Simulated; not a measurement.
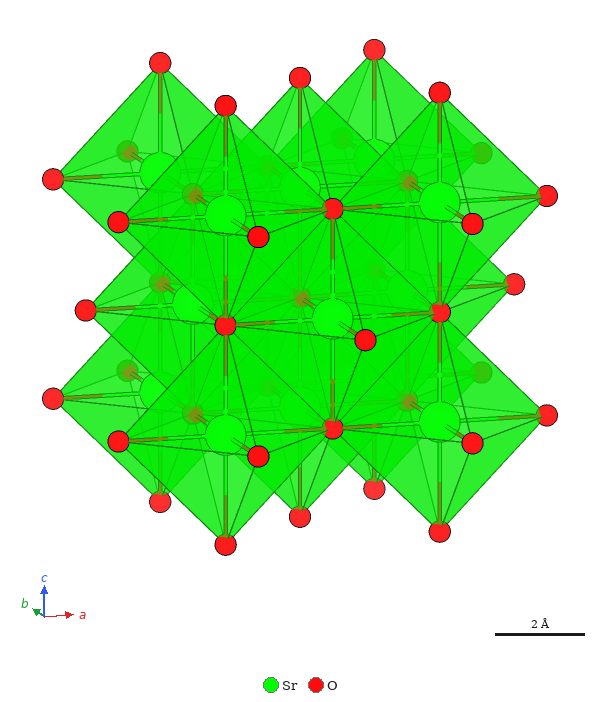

*The input geometry (polyhedral view of the cell 4 times as large as that of the calculation, set on its symmetry axes, seen slightly off an axis; polyhedra are completed across the faces of the cell).*

## SrO: field-gradient calculation

The run: field-gradient calculation of SrO (Fm-3m, 2 atoms in the cell). Method and program: DFT, r2SCAN, PAW with the program's default frozen-core files, scalar-relativistic, no spin polarisation.

The structure derives from an entry of the Crystallography Open Database. Its volume is 0.96 times that of the source entry. It belongs to a series of runs on one base structure; here: functional r2scan, volume scaled by 0.96, PAW files.

Input file
```yaml
crystal:
  lattice:
    - [0.0, 2.5350687154, 2.5350687154]
    - [2.5350687154, 0.0, 2.5350687154]
    - [2.5350687154, 2.5350687154, 0.0]
  atoms:
    - { symbol: Sr, position: [0.0, 0.0, 0.0] }
    - { symbol: O, position: [0.5, 0.5, 0.5] }
kpoints:
  mp_grid: { grid: [8, 8, 8] }
scf:
  occupations: { method: fermi_dirac, width: 0.02 }
hamiltonian:
  xc: r2scan
  pseudopotentials: { kind: paw }
output:
  forces: true
  stress: true
  eigenvalues: true
  efg: { contact_densities: true }
```

Machine: 1 thread of an x86-64 CPU, shared host.

What the program printed
```
Sr: output.efg is read without spin–orbit coupling, which moves field gradients at and beside such atoms by some per cent and up to a factor of two; PAW files take it under magnetization.noncollinear and magnetization.spin_orbit
Engine: dft, x86_64-unknown-linux-gnu
Pseudopotentials: kind: paw
Pseudopotential: Sr, paw, valence charge 10, recommended cutoff 500 eV (meta_gga), Sr.paw
Pseudopotential: O, paw, valence charge 6, recommended cutoff 500 eV (meta_gga), O.paw
Functional definition: r2SCAN
  parameter k0 = 0.174
  parameter k1 = 0.065
  parameter a1 = 4.9479
  exchange = r2scan_x(k0 = k0, k1 = k1, a1 = a1)
  correlation = r2scan_c
Crystal: 2 atoms, lattice volume = 32.584 Å³
Basis set: ecut = 500 eV, 869 PW (Γ), exchange–correlation on 108×108×108 points (64 copies of the dense FFT grid, shifted against one another)
Bands: 12, of which v1, the nominal top of the filled ones, is band 8 counted from 1 (7 counted from 0)
Symmetry: 48 space group operations
Space group: Fm-3m (ITA 225), of the structure as read, at distance tolerance 3.2e-5 Å
k-points: 29 of 512
Non-local potential: Sr, projectors of the file, l = 0: 3, l = 1: 2, l = 2: 2
Non-local potential: O, projectors of the file, l = 0: 2, l = 1: 2, l = 2: 1
PAW form: soft (Blöchl's): semilocal exchange-correlation on the pseudo side does not see the compensation charge
PAW frozen core: Sr, regenerated for the run's functional (the file was generated under x = pbe(κ = 0.804, μ = 0.2195149727645171), c = pbe(β = 0.06672455060314922))
PAW frozen core: O, regenerated for the run's functional (the file was generated under x = pbe(κ = 0.804, μ = 0.2195149727645171), c = pbe(β = 0.06672455060314922))
PAW one-centre angular grid: Sr, 302 points (default); XC on 160 Gauss nodes
PAW one-centre angular grid: O, 302 points (default); XC on 160 Gauss nodes
Initial density: superposition of atomic densities (neutral atoms: chi_scale 0, normalization atom), corrected by the library's trained network
Initial wavefunctions: pseudopotential atomic-orbital guess
Functional: x = r2scan, c = r2scan; τ floored in thin density (d = 2e-4 eV/Å³)
SCF iter   1: F=—  HF=-4126.938084 eV  |F-HF|=—  |Δ(HF+E_count)|=         —  Δρ=8.52e-3  dr2=3.11e-2  dr2_τ=6.31e-2  ethr=1.77e-3  ⟨swp⟩=8.6  Hψ=2788  notcnv=0
preconditioner: auto → none  [insulator: Δε(μ)=4.007 eV  Ē_g=17.439 eV  σ=0.020 eV  W_gap=1.00  n_scr=8 (ndim 8)  ℏωp=24.3 eV  f_vac=0.000  D(μ)=0.00/eV (n_scr^D=0)  ε∞_Penn≈2.9]
SCF iter   2: F=—  HF=-4127.028978 eV  |F-HF|=—  |Δ(HF+E_count)|=   9.09e-2  Δρ=8.41e-3  dr2=1.28e-2  dr2_τ=3.35e-3  ethr=1.94e-4  ⟨swp⟩=2.9  Hψ=942  notcnv=0
SCF iter   3: F=—  HF=-4127.026353 eV  |F-HF|=—  |Δ(HF+E_count)|=   2.62e-3  Δρ=2.42e-3  dr2=9.41e-4  dr2_τ=1.12e-4  ethr=8.00e-5  ⟨swp⟩=2.0  Hψ=545  notcnv=0
SCF iter   4: F=—  HF=-4127.026338 eV  |F-HF|=—  |Δ(HF+E_count)|=   1.52e-5  Δρ=5.18e-4  dr2=6.88e-5  dr2_τ=8.86e-6  ethr=5.88e-6  ⟨swp⟩=2.3  Hψ=544  notcnv=0
SCF iter   5: F=—  HF=-4127.026325 eV  |F-HF|=—  |Δ(HF+E_count)|=   1.26e-5  Δρ=1.18e-4  dr2=4.13e-6  dr2_τ=2.80e-7  ethr=4.30e-7  ⟨swp⟩=2.2  Hψ=445  notcnv=0
SCF iter   6: F=—  HF=-4127.026325 eV  |F-HF|=—  |Δ(HF+E_count)|=   3.03e-7  Δρ=2.76e-5  dr2=2.44e-7  dr2_τ=2.51e-8  ethr=2.58e-8  ⟨swp⟩=2.4  Hψ=504  notcnv=0
SCF iter   7: F=-4127.026325 eV  HF=-4127.026325 eV  |F-HF|=1.92e-8  |Δ(HF+E_count)|=   3.19e-9  Δρ=8.98e-6  dr2=2.72e-8  dr2_τ=8.40e-10  ethr=6.25e-10  ⟨swp⟩=5.9  Hψ=1684  notcnv=0
SCF 1 converged in 7 iterations: F = -4127.026325 eV  dr2 = 2.72e-8
  greatest PAW one-centre occupation: 0.989 electrons in one spin orbital (limit 2), on the Sr atom at site 0 (counted from 0), in its partial waves of l = 0
SCF converged after 7 iterations
Free energy (F): -4127.026325 eV
Harris-Foulkes:  -4127.026325 eV  (|F-HF|=1.92e-8)
Internal energy: -4127.026325 eV  (E = F + TS)
E sigma→0 (E₀):  -4127.026325 eV
Fermi energy:    9.968548 eV
--- Per-component energies (eV) ---
  E_band       = -60.887181
  E_kinetic    = 426.338941
  E_local      = -844.839598  (includes V_loc(G=0)·N_el)
  E_nonlocal   = 249.163223
  E_hartree    = 228.827806
  E_xc         = -239.812524
  E_vxc        = -287.466790  (∫ρ·V_xc dr)
  E_paw        = -2875.374308  (= ΣΔE_a)
  E_vpaw       = -78.162917  (= ΣTr[D̂ρ^β])
  E_aug_tail   = 0.001019  (compensation charges beyond the density's cutoff)
  E_vtau       = 16.426523  (kinetic-family band-sum trace: ∫τ·v_τ [+ j·A + Jᵃ·Aᵃ] dr)
  E_ewald      = -1071.152907
  E_core_change = -0.177977  (= ΣΔE_core)
  E_smearing   = -0.000000  (= −TS)
  E_closure    = -0.000000  (closes the sum)
  Σ components = -4127.026325   (vs F -4127.026325, Δ=0.00e0)
--- Forces (eV/Å), atoms counted from 1 ---
  atom   1  Sr    -0.00000000     0.00000000     0.00000000
  atom   2  O      0.00000000    -0.00000000    -0.00000000
  max |Σ_I F_I| component: 2.81e-29 eV/Å
--- Stress (GPa, compression-positive) ---
        5.539321      -0.000000      -0.000000
        0.000000       5.539321      -0.000000
       -0.000000       0.000000       5.539321
  P = ⅓ Tr σ = 5.5393 GPa (55.393 kbar)
--- PAW observables at the nuclei: V_zz in 10²¹ V/m², potentials from the cell's mean, atoms counted from 1 ---
  atom   1  Sr V_zz =    +0.000000   η = 0.0000   by run symmetry: forbidden
            electrostatic potential = -5512.074042 V   contact ρ = 400760.081520 e/Å³
  atom   2  O  V_zz =    +0.000000   η = 0.0000   by run symmetry: forbidden
            electrostatic potential = -626.726628 V   contact ρ = 2151.883036 e/Å³
--- Band table (eV; the first three rows and the last of 29) ---
  k-point 0: bands = ["-25.1080", "-7.9771", "-6.0799", "-6.0799", "-6.0799", "8.0775", "8.0775", "8.0775", "13.0742", "15.0159", "15.0159", "15.0159"]
  k-point 1: bands = ["-25.0835", "-8.2634", "-6.0925", "-6.0925", "-5.8532", "7.6456", "7.8737", "7.8737", "13.7737", "14.8376", "15.3398", "15.3398"]
  k-point 2: bands = ["-25.0237", "-8.7984", "-6.1224", "-6.1224", "-5.4628", "6.8219", "7.4313", "7.4313", "14.7743", "15.3393", "16.2251", "16.2251"]
  k-point 28: bands = ["-24.8869", "-8.5690", "-6.8449", "-6.8449", "-5.6365", "6.9220", "7.7274", "7.7274", "14.7862", "14.7862", "17.8027", "20.2474"]
```

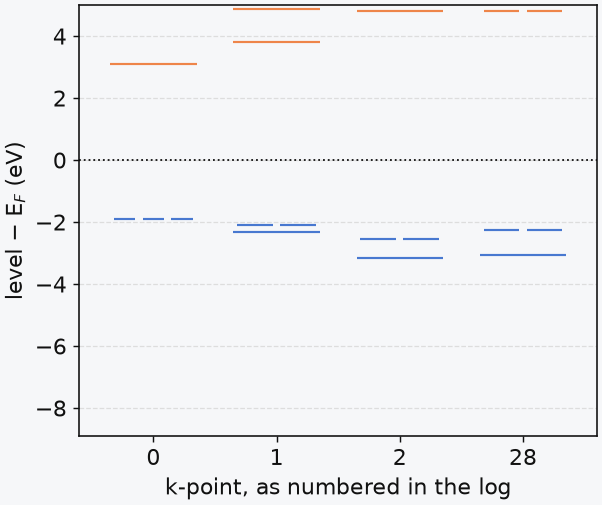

*Kohn–Sham levels near the Fermi level (dotted) at the few k-points that the log prints; levels within 0.02 eV of each other stand side by side.*

Among these points the highest filled and lowest empty levels are 5.00 eV apart; the gap on the full mesh, 3.77 eV, has an edge at a point that isn't printed.

Summary

| quantity | value |
| --- | --- |
| outcome | converged |
| space group (tolerance 0.01 Å) | Fm-3m (225) |
| electrons treated | 16 |
| free energy | −4127.0263 eV |
| Fermi energy | 9.969 eV |
| gap on the k-point mesh | 3.77 eV |
| pressure | 5.54 GPa |
| field gradient V_zz (10²¹ V/m²) | zero at all sites |
| largest force (length of the vector) | under 0.001 eV/Å |
| wall time | 6.8 s |
| peak memory | 0.44 GiB |

Notes

Warnings of the run: the field gradients leave out spin–orbit coupling. The cell is under a pressure of 5.5 GPa at this level, so it is not at its equilibrium volume.
